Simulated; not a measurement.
# The substitutional impurity Na_B in BP (F-43m) at charge −2

Aim: the structure, spin and electronic states of Na_B in BP (F-43m) with charge −2. The model is a cell of 54 host atoms with 1 B taken out and 1 Na put in.

Calculated with an electronic-structure code; plane-wave PAW DFT, r2SCAN; relaxation and single points of a defect supercell at fixed charge in a uniform background.

### 1. Set-up

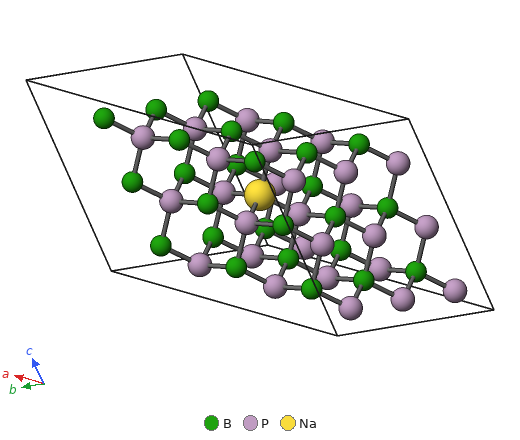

Start, viewed from a free direction; boron green, phosphorus pink, sodium yellow.

The cell holds 54 atoms: 26 B, 27 P and 1 Na. Its edges and angles: a = 9.623 Å, b = 9.623 Å, c = 9.623 Å, α = 60.0°, β = 60.0°, γ = 60.0°. It derives from BP (space group F-43m). Nearest the centre at fractional (0.667, 0.333, 0.667): Na47 at 0.00 Å, P22 at 1.96 Å, P40 at 1.96 Å, P24 at 1.96 Å, P28 at 1.96 Å, B41 at 3.21 Å, B35 at 3.21 Å, B29 at 3.21 Å. The cell carries charge −2.

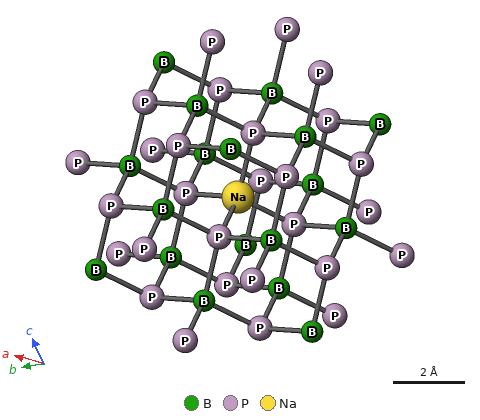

The atoms within 5 Å of the centre.

Coordinates:

```xyz
54
Lattice="0.0000 6.8046 6.8046 6.8046 0.0000 6.8046 6.8046 6.8046 0.0000" Properties=species:S:1:pos:R:3 pbc="T T T"
B     0.0000    0.0000    0.0000
P     3.4023    3.4023    3.4023
B     2.2682    2.2682    0.0000
P     5.6705    5.6705    3.4023
B     4.5364    4.5364    0.0000
P     7.9386    7.9386    3.4023
B     2.2682    0.0000    2.2682
P     5.6705    3.4023    5.6705
B     4.5364    2.2682    2.2682
P     7.9386    5.6705    5.6705
B     6.8046    4.5364    2.2682
P    10.2068    7.9386    5.6705
B     4.5364    0.0000    4.5364
P     7.9386    3.4023    7.9386
B     6.8046    2.2682    4.5364
P    10.2068    5.6705    7.9386
B     9.0727    4.5364    4.5364
P    12.4750    7.9386    7.9386
B     0.0000    2.2682    2.2682
P     3.4023    5.6705    5.6705
B     2.2682    4.5364    2.2682
P     5.6705    7.9386    5.6705
B     4.5364    6.8046    2.2682
P     7.9386   10.2068    5.6705
B     2.2682    2.2682    4.5364
P     5.6705    5.6705    7.9386
B     4.5364    4.5364    4.5364
P     7.9386    7.9386    7.9386
B     6.8046    6.8046    4.5364
P    10.2068   10.2068    7.9386
B     4.5364    2.2682    6.8046
P     7.9386    5.6705   10.2068
B     6.8046    4.5364    6.8046
P    10.2068    7.9386   10.2068
B     9.0727    6.8046    6.8046
P    12.4750   10.2068   10.2068
B     0.0000    4.5364    4.5364
P     3.4023    7.9386    7.9386
B     2.2682    6.8046    4.5364
P     5.6705   10.2068    7.9386
B     4.5364    9.0727    4.5364
P     7.9386   12.4750    7.9386
B     2.2682    4.5364    6.8046
P     5.6705    7.9386   10.2068
B     4.5364    6.8046    6.8046
P     7.9386   10.2068   10.2068
Na    6.8046    9.0727    6.8046
P    10.2068   12.4750   10.2068
B     4.5364    4.5364    9.0727
P     7.9386    7.9386   12.4750
B     6.8046    6.8046    9.0727
P    10.2068   10.2068   12.4750
B     9.0727    9.0727    9.0727
P    12.4750   12.4750   12.4750
```

The host's dielectric constants go in as inputs: 9.31 for the electrons alone, 9.42 with the ions, computed on the host (DFPT, PBEsol, on the r2SCAN cell), and a cell off the functional's own equilibrium shifts the ionic part.

The cell's shortest repeat is 9.6 Å.

### 2. Relaxing the atoms, r2SCAN

Random displacements of about 0.05 Å break the site symmetry at the start, so that the relaxation can reach a distorted minimum if there is one. Forces are taken on a 2×2×2 shifted mesh. The cell holds 2 electrons more than the neutral one, with a uniform background that keeps it neutral on the whole.

The input, qm2.relax/input.yaml:

```yaml
crystal:
  lattice:
    - [0.0, 2.26818541, 2.26818541]
    - [2.26818541, 0.0, 2.26818541]
    - [2.26818541, 2.26818541, 0.0]
  atoms:
    - { symbol: B, position: [0.0, 0.0, 0.0] }
    - { symbol: P, position: [0.75, 0.75, 0.75] }
  supercell: [3, 3, 3]
  defects: [{ substitution: { at: 46, symbol: Na } }]
total_charge: -2
basis:
  ecutwfc: 500
  xc_grid: 2
hamiltonian:
  xc: r2scan
  pseudopotentials: { kind: paw, paw: { folder: soft_1 } }
kpoints:
  mp_grid: { grid: [2, 2, 2], shift: [0.5, 0.5, 0.5] }
scf:
  occupations: { method: fixed }
  max_iter: 60
output:
  forces: true
  charged_corrections: { epsilon: 9.31, static_epsilon: 9.42 }
relax:
  f_tol: 0.02
  max_steps: 80
  random_displacement: { amplitude: 0.05, seed: 8035 }
checkpoint:
  write: "../qm2.relax.run"
  compress: false
  write_wavefunctions: true
  write_every: 100000
```

On the command line:

```console
$ dft run input.yaml --threads 4 --pin off --max-ram 7536MiB --backend cpu --events-out ev --progress --plain --runs-dir out
```

Numbers of over 12 decimals in the logs are rounded to 6 here.

Log:

```text
[... repeated set-up lines and file paths are left out, and long positions are rounded to six places ...]
Engine: dft, x86_64-unknown-linux-gnu
Pseudopotentials: kind: paw
Pseudopotential: B, paw, valence charge 3, recommended cutoff 500 eV (meta_gga), soft_1/B.paw
Pseudopotential: P, paw, valence charge 5, recommended cutoff 500 eV (meta_gga), soft_1/P.paw
Pseudopotential: Na, paw, valence charge 9, recommended cutoff 500 eV (meta_gga), soft_1/Na.paw
Functional definition: r2SCAN
  parameter k0 = 0.174
  parameter k1 = 0.065
  parameter a1 = 4.9479
  exchange = r2scan_x(k0 = k0, k1 = k1, a1 = a1)
  correlation = r2scan_c
Crystal: 54 atoms, lattice volume = 630.129 Å³
Basis set: ecut = 500 eV, 16049 PW (Γ), exchange–correlation on 144×144×144 points (8 copies of the dense FFT grid, shifted against one another)
Bands: 166, of which v1, the nominal top of the filled ones, is band 112 counted from 1 (111 counted from 0)
Symmetry: 1 space group operations
k-points: 4 of 8 (time reversal used)
Non-local potential: B, projectors of the file, l = 0: 2, l = 1: 2, l = 2: 1
Non-local potential: P, projectors of the file, l = 0: 2, l = 1: 2, l = 2: 1
Non-local potential: Na, projectors of the file, l = 0: 3, l = 1: 2, l = 2: 1
PAW form: soft (Blöchl's): semilocal exchange-correlation on the pseudo side does not see the compensation charge
PAW frozen core: B, regenerated for the run's functional (the file was generated under x = pbe(κ = 0.804, μ = 0.219515), c = pbe(β = 0.066725))
PAW frozen core: P, regenerated for the run's functional (the file was generated under x = pbe(κ = 0.804, μ = 0.219515), c = pbe(β = 0.066725))
PAW frozen core: Na, regenerated for the run's functional (the file was generated under x = pbe(κ = 0.804, μ = 0.219515), c = pbe(β = 0.066725))
PAW one-centre angular grid: B, 302 points (default); XC on 223 of its mesh's 2233 points in the sphere
PAW one-centre angular grid: P, 302 points (default); XC on 160 Gauss nodes
PAW one-centre angular grid: Na, 302 points (default); XC on 317 of its mesh's 2451 points in the sphere
Initial density: superposition of atomic densities (chi_scale 0.1, normalization cell, long waves kept (reshape's long-wave potential 0.12 eV rms))
Initial wavefunctions: pseudopotential atomic-orbital guess
Functional: x = r2scan, c = r2scan; τ floored in thin density (d = 2e-4 eV/Å³)
SCF iter   1: F=—  HF=-26060.055551 eV  |F-HF|=—  |Δ(HF+E_count)|=         —  Δρ=8.57e-2  dr2=5.74e1  dr2_τ=5.66e0  ethr=3.10e-3  ⟨swp⟩=6.0  Hψ=2443  notcnv=0  defer=202
preconditioner: auto → Resta (q_TF=auto, 2.296 Å⁻¹)  ε∞=4.5  [insulator: Δε(μ)=1.870 eV  Ē_g=11.617 eV  n_scr=136 (ndim 8)  ℏωp=21.7 eV  f_vac=0.000  ε∞_Penn≈4.5]
SCF iter   2: F=—  HF=-26049.860585 eV  |F-HF|=—  |Δ(HF+E_count)|=    1.02e1  Δρ=4.25e-2  dr2=1.21e1  dr2_τ=2.31e-1  ethr=3.10e-3  ⟨swp⟩=3.8  Hψ=1216  notcnv=0  defer=198
SCF iter   3: F=—  HF=-26048.552708 eV  |F-HF|=—  |Δ(HF+E_count)|=    1.31e0  Δρ=8.74e-3  dr2=5.16e-1  dr2_τ=1.49e-2  ethr=3.10e-3  ⟨swp⟩=3.5  Hψ=1232  notcnv=0  defer=197
SCF iter   4: F=—  HF=-26048.580767 eV  |F-HF|=—  |Δ(HF+E_count)|=   2.81e-2  Δρ=1.60e-3  dr2=2.62e-2  dr2_τ=1.59e-3  ethr=2.30e-4  ⟨swp⟩=3.0  Hψ=976  notcnv=0  defer=207
SCF iter   5: F=—  HF=-26048.580286 eV  |F-HF|=—  |Δ(HF+E_count)|=   4.82e-4  Δρ=5.60e-4  dr2=1.23e-3  dr2_τ=1.13e-4  ethr=1.17e-5  ⟨swp⟩=3.5  Hψ=848  notcnv=0  defer=208
SCF iter   6: F=—  HF=-26048.580927 eV  |F-HF|=—  |Δ(HF+E_count)|=   6.41e-4  Δρ=9.90e-5  dr2=4.62e-5  dr2_τ=4.81e-6  ethr=5.48e-7  ⟨swp⟩=2.0  Hψ=1057  notcnv=0  defer=208
SCF iter   7: F=-26048.580939 eV  HF=-26048.580942 eV  |F-HF|=2.95e-6  |Δ(HF+E_count)|=   1.57e-5  Δρ=2.18e-5  dr2=4.84e-6  dr2_τ=1.59e-7  ethr=4.46e-9  ⟨swp⟩=6.0  Hψ=2220  notcnv=0
SCF 1 converged in 7 iterations: F = -26048.580939 eV  dr2 = 4.84e-6
  greatest PAW one-centre occupation: 1.006 electrons in one spin orbital (limit 2), on the Na atom at site 46 (counted from 0), in its partial waves of l = 1
relax step   1: F+E_penalty+E_count = -26048.58093935 eV  Δ(F+E_penalty+E_count) = +0.000e0 eV  max|allowed force component| = 6.404e0 eV/Å  Δτ_max = 0.0000 Å  (7 SCF iters, dr2 threshold 1.00e-5 eV, accepted)
[... the SCF cycles and remarks between the steps are left out from here to the last step ...]
relax step   2: F+E_penalty+E_count = -26053.90908573 eV  Δ(F+E_penalty+E_count) = -5.328e0 eV  max|allowed force component| = 2.645e0 eV/Å  Δτ_max = 0.1976 Å  (5 SCF iters, dr2 threshold 1.00e-4 eV, accepted)
relax step   3: F+E_penalty+E_count = -26055.27951323 eV  Δ(F+E_penalty+E_count) = -1.370e0 eV  max|allowed force component| = 1.070e0 eV/Å  Δτ_max = 0.2000 Å  (5 SCF iters, dr2 threshold 1.00e-4 eV, accepted)
relax step   4: F+E_penalty+E_count = -26055.54281444 eV  Δ(F+E_penalty+E_count) = -2.633e-1 eV  max|allowed force component| = 4.781e-1 eV/Å  Δτ_max = 0.1792 Å  (5 SCF iters, dr2 threshold 1.00e-4 eV, accepted)
relax step   5: F+E_penalty+E_count = -26055.69906835 eV  Δ(F+E_penalty+E_count) = -1.563e-1 eV  max|allowed force component| = 2.314e-1 eV/Å  Δτ_max = 0.1957 Å  (5 SCF iters, dr2 threshold 3.74e-5 eV, accepted)
relax step   6: F+E_penalty+E_count = -26055.68149304 eV  Δ(F+E_penalty+E_count) = +1.758e-2 eV  max|allowed force component| = 3.735e-1 eV/Å  Δτ_max = 0.1601 Å  (5 SCF iters, dr2 threshold 1.07e-5 eV, rejected (line search))
relax step   7: F+E_penalty+E_count = -26055.73500132 eV  Δ(F+E_penalty+E_count) = -3.593e-2 eV  max|allowed force component| = 1.337e-1 eV/Å  Δτ_max = 0.0800 Å  (7 SCF iters, accepted)
relax step   8: F+E_penalty+E_count = -26055.77144037 eV  Δ(F+E_penalty+E_count) = -3.644e-2 eV  max|allowed force component| = 1.900e-1 eV/Å  Δτ_max = 0.1000 Å  (5 SCF iters, dr2 threshold 4.18e-6 eV, accepted)
relax step   9: F+E_penalty+E_count = -26055.82621615 eV  Δ(F+E_penalty+E_count) = -5.478e-2 eV  max|allowed force component| = 2.209e-1 eV/Å  Δτ_max = 0.1500 Å  (5 SCF iters, dr2 threshold 1.20e-5 eV, accepted)
relax step  10: F+E_penalty+E_count = -26055.86949247 eV  Δ(F+E_penalty+E_count) = -4.328e-2 eV  max|allowed force component| = 4.133e-2 eV/Å  Δτ_max = 0.2000 Å  (5 SCF iters, dr2 threshold 4.88e-5 eV, accepted)
relax step  11: F+E_penalty+E_count = -26055.86949301 eV  Δ(F+E_penalty+E_count) = -5.372e-7 eV  max|allowed force component| = 4.115e-2 eV/Å  Δτ_max = 0.0000 Å  (3 SCF iters, accepted)
SCF iter   1: F=—  HF=-26055.858203 eV  |F-HF|=—  |Δ(HF+E_count)|=         —  Δρ=8.14e-4  dr2=2.58e-3  dr2_τ=1.32e-2  ethr=1.12e-5  ⟨swp⟩=6.0  Hψ=1352  notcnv=0  defer=208
SCF iter   2: F=—  HF=-26055.871071 eV  |F-HF|=—  |Δ(HF+E_count)|=   1.29e-2  Δρ=4.74e-4  dr2=7.50e-4  dr2_τ=7.12e-5  ethr=1.15e-6  ⟨swp⟩=2.0  Hψ=1152  notcnv=0  defer=208
SCF iter   3: F=—  HF=-26055.871122 eV  |F-HF|=—  |Δ(HF+E_count)|=   5.06e-5  Δρ=5.55e-5  dr2=1.08e-5  dr2_τ=1.82e-6  ethr=3.35e-7  ⟨swp⟩=2.8  Hψ=927  notcnv=0  defer=208
SCF iter   4: F=—  HF=-26055.870916 eV  |F-HF|=—  |Δ(HF+E_count)|=   2.06e-4  Δρ=2.02e-5  dr2=1.39e-6  dr2_τ=1.40e-7  ethr=4.83e-9  ⟨swp⟩=3.0  Hψ=934  notcnv=0  defer=206
SCF iter   5: F=-26055.870917 eV  HF=-26055.870917 eV  |F-HF|=2.70e-9  |Δ(HF+E_count)|=   1.10e-6  Δρ=2.85e-6  dr2=5.82e-8  dr2_τ=3.96e-9  ethr=4.46e-11  ⟨swp⟩=4.5  Hψ=2538  notcnv=0
SCF 12 converged in 5 iterations: F = -26055.870917 eV  dr2 = 5.82e-8
relax step  12: F+E_penalty+E_count = -26055.87091718 eV  Δ(F+E_penalty+E_count) = -1.424e-3 eV  max|allowed force component| = 9.082e-3 eV/Å  Δτ_max = 0.0313 Å  (5 SCF iters, accepted)
NSCF: frozen V_eff on 4 k-points
the band table was solved once a step of the walk had ended and its energy, with any forces and stress, was formed, with the checks that follow a solve (3937 applications of the Hamiltonian). They found nothing against the state; [...]
iter 1 solved again at ethr=2.60e-11 eV; its pass at ethr=3.10e-3 eV (dr2=5.83e-8 eV) is discarded
SCF iter   1: F=—  HF=-26055.870917 eV  |F-HF|=—  |Δ(HF+E_count)|=         —  Δρ=2.86e-6  dr2=5.83e-8  dr2_τ=3.96e-9  ethr=2.60e-11  ⟨swp⟩=1.0  Hψ=1844  notcnv=0
SCF iter   2: F=-26055.870917 eV  HF=-26055.870917 eV  |F-HF|=8.40e-9  |Δ(HF+E_count)|=   1.31e-8  Δρ=1.67e-6  dr2=1.54e-8  dr2_τ=7.33e-10  ethr=2.60e-11  ⟨swp⟩=4.0  Hψ=1652  notcnv=0
SCF 13 converged in 2 iterations: F = -26055.870917 eV  dr2 = 1.54e-8
NSCF: frozen V_eff on 4 k-points
the band table was solved once a step of the walk had ended and its energy, with any forces and stress, was formed, with the checks that follow a solve (2509 applications of the Hamiltonian). They found nothing against the state; [...]
SCF converged after 2 iterations
Free energy (F): -26055.870917 eV
Harris-Foulkes:  -26055.870917 eV  (|F-HF|=8.40e-9)
Internal energy: -26055.870917 eV  (E = F + TS)
E sigma→0 (E₀):  -26055.870917 eV
Fermi energy:    10.192485 eV
--- Per-component energies (eV) ---
  E_band       = 365.779995
  E_kinetic    = 3382.316371
  E_local      = -3121.170789  (includes V_loc(G=0)·N_el)
  E_nonlocal   = 1333.241128
  E_hartree    = 1008.180251
  E_xc         = -2772.768050
  E_vxc        = -2994.849106  (∫ρ·V_xc dr)
  E_paw        = -17653.274732  (= ΣΔE_a)
  E_vpaw       = -388.077798  (= ΣTr[D̂ρ^β])
  E_aug_tail   = -0.000032  (compensation charges beyond the density's cutoff)
  E_vtau       = 137.958993  (kinetic-family band-sum trace: ∫τ·v_τ [+ j·A + Jᵃ·Aᵃ] dr)
  E_ewald      = -8229.436559
  E_core_change = -2.958506  (= ΣΔE_core)
  E_smearing   = -0.000000  (= −TS)
  E_closure    = 0.000000  (closes the sum)
  E_deformation_potential = -32.788843  (in the stress; not in F)
  Σ components = -26055.870917   (vs F -26055.870917, Δ=0.00e0)
--- Forces (eV/Å), atoms counted from 1 ---
  atom   1  B     -0.00137712    -0.00065337    -0.00376589
  atom   2  P      0.00182227     0.00135218     0.00191620
  [... 19 atoms left out ...]
  atom  22  P     -0.00438070    -0.00432638     0.00852839
  [... 1 atom left out ...]
  atom  24  P      0.00094611    -0.00051161    -0.00241955
  atom  25  B     -0.00179082     0.00295979    -0.00021136
  [... 2 atoms left out ...]
  atom  28  P     -0.00065970    -0.00899731    -0.00330784
  atom  29  B     -0.00189070     0.00237912    -0.00130861
  [... 5 atoms left out ...]
  atom  35  B     -0.00107938     0.00048346    -0.00290830
  [... 4 atoms left out ...]
  atom  40  P     -0.00896636    -0.00023286    -0.00335139
  atom  41  B      0.00269600    -0.00144679    -0.00097654
  [... 3 atoms left out ...]
  atom  45  B      0.00387076     0.00346377    -0.00316800
  [... 1 atom left out ...]
  atom  47  Na     0.00624340     0.00666231     0.00790568
  [... 7 atoms left out ...]
  max |Σ_I F_I| component: 4.61e-3 eV/Å
--- Charged-cell corrections in eV (Makov–Payne, q = -2.000 e, ε = 9.420) ---
  F (periodic)     = -26055.870917  (uncorrected; the corrections below are reported, never added to it)
  E_corr1          = +1.029977  (monopole, q²α_M/2εL)
  F Makov-Payne    = -26054.840941  (F + E_corr1; no measured alignment; for a localised charge, not one spread in a band: unchecked)
  no potential alignment in this run, which stands beside a crystal: run the host's input off dft write-host-input, and read the two finished runs by dft place-levels (neither reads a slab, a wire or a sheet, whose cell leaves a vacuum)
--- Band table (eV) ---
  k-point 0: bands = ["-43.7613", "-14.3293", "-14.2442", "-14.2421", [... 158 left out ...] "15.8303", "15.8834", "15.9037", "16.5941"]
  k-point 1: bands = ["-43.7613", "-14.3294", "-14.2442", "-14.2421", [... 158 left out ...] "15.6504", "15.7551", "15.7883", "15.8401"]
  [... further k-points left out ...]
--- Relaxed structure (12 steps of the walk, 11 accepted, 0 SCFs on fresh bases) ---
  F+E_penalty+E_count = -26055.87091718 eV   max|allowed force component| = 9.082e-3 eV/Å
  atoms:
    - { symbol: B, position: [0.001104, 0.001549, -0.003063] }
    - { symbol: P, position: [0.245445, 0.253356, 0.249250] }
    [... 19 atoms left out ...]
    - { symbol: P, position: [0.579915, 0.246582, 0.573232] }
    [... 1 atom left out ...]
    - { symbol: P, position: [0.544445, 0.211098, 1.034298] }
    - { symbol: B, position: [0.326560, 0.336910, 0.001169] }
    [... 2 atoms left out ...]
    - { symbol: P, position: [0.579705, 0.600741, 0.573927] }
    - { symbol: B, position: [0.335312, 0.333003, 0.660889] }
    [... 5 atoms left out ...]
    - { symbol: B, position: [0.335001, 0.672103, 0.661059] }
    [... 4 atoms left out ...]
    - { symbol: P, position: [0.933997, 0.246393, 0.573967] }
    - { symbol: B, position: [0.666330, 0.001981, 0.660884] }
    [... 3 atoms left out ...]
    - { symbol: B, position: [0.667739, 0.334404, 0.330692] }
    [... 1 atom left out ...]
    - { symbol: Na, position: [0.639988, 0.306784, 0.746359] }
    [... 7 atoms left out ...]
```

It took 1.8 min on 4 threads of Intel Xeon 6975P-C (Granite Rapids), shared host; peak memory 3.1 GiB; 6.8 min of CPU time.

Step by step:

| step | energy less that of the first step (eV) | largest force component (eV/Å) |
| --- | --- | --- |
| 1 | 0.0000 | 6.4045 |
| 2 | -5.3281 | 2.6451 |
| 3 | -6.6986 | 1.0701 |
| 4 | -6.9619 | 0.4781 |
| 5 | -7.1181 | 0.2314 |
| 6 | -7.1006 | 0.3735 |
| 7 | -7.1541 | 0.1337 |
| 8 | -7.1905 | 0.1900 |
| 9 | -7.2453 | 0.2209 |
| 10 | -7.2886 | 0.0413 |
| 11 | -7.2886 | 0.0412 |
| 12 | -7.2900 | 0.0091 |

Relaxation step 6 was tried and not accepted.

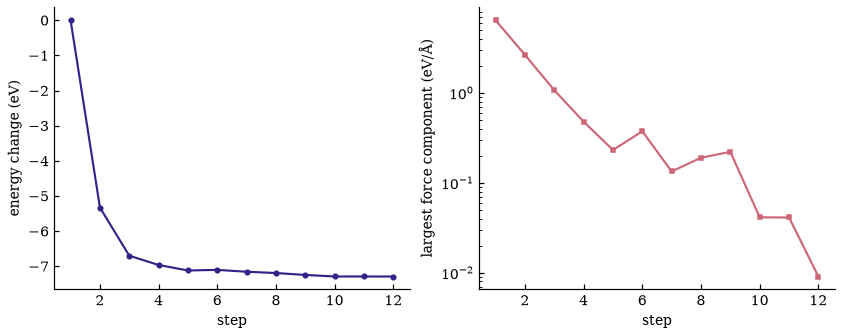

Energy and largest force along the relaxation.

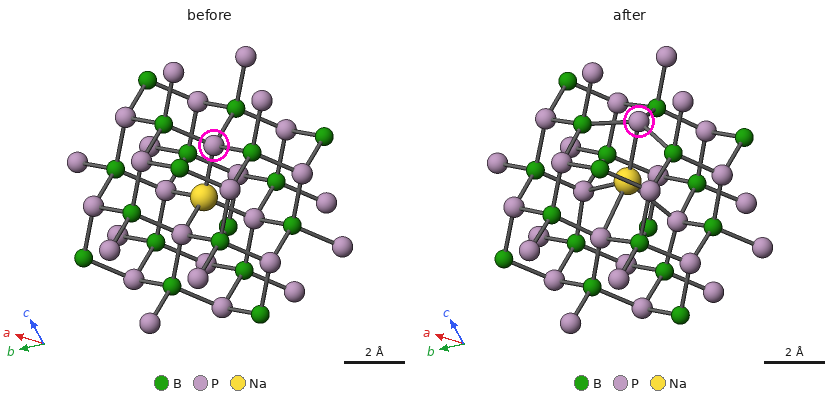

Before and after: the atoms that start within 5 Å of the centre. P24, which moves most, is ringed if it is among them.

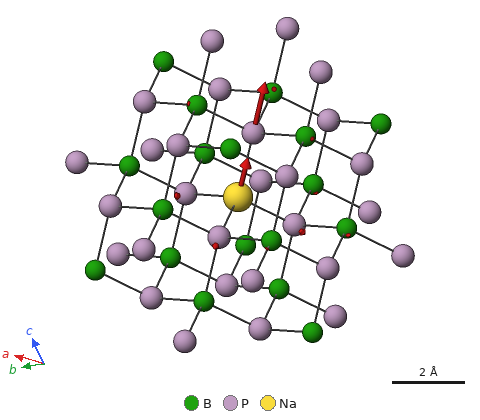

Displacements in the relaxation from the typed sites near the centre, exaggerated, the mean shift taken out; the longest in the cell stands for 0.92 Å.

The atoms that moved most (Å, from the sites as typed, ahead of the random displacement, the mean shift of all atoms taken out):

| atom | dx | dy | dz | length |
| --- | --- | --- | --- | --- |
| P24 | 0.531 | 0.532 | -0.532 | 0.921 |
| Na47 | 0.357 | 0.356 | -0.365 | 0.623 |
| P22 | -0.096 | -0.096 | -0.049 | 0.145 |
| P28 | 0.050 | -0.093 | 0.091 | 0.139 |
| P40 | -0.093 | 0.050 | 0.090 | 0.139 |
| B37 | -0.043 | 0.028 | -0.025 | 0.057 |
| B25 | 0.028 | -0.042 | -0.025 | 0.056 |
| B41 | -0.030 | -0.046 | 0.008 | 0.056 |

The largest force component ends at 0.0091 eV/Å, within the tolerance of 0.02 eV/Å. The energy fell by 7.29 eV, counted from the randomly displaced start.

Neighbours of Na47 at the end:

| atom | distance (Å) |
| --- | --- |
| P24 | 2.262 |
| P22 | 2.389 |
| P28 | 2.392 |
| P40 | 2.392 |
| B25 | 2.763 |
| B37 | 2.764 |
| B43 | 2.769 |
| B29 | 3.286 |
| B41 | 3.287 |
| B35 | 3.294 |
| B5 | 3.295 |
| B53 | 3.299 |
| B11 | 3.300 |

[end of part 1 of 2]

[Logs are printed without paths, hosts, clocks, repeated set-up lines and the standing remarks that a program may print on its own settings, such as how far it seeks lower states.]

[Hosts, paths, dates, database ids (printed as entryN), source tags and the programs' standing remarks are cut or masked in the printed files.]

[A defect's name tells the site on which it was built; relaxed atoms can leave that site.]

[For some hosts the program warned that the k-mesh of the response run may be too coarse for force constants and the static dielectric constant; such warnings are not shown here.]
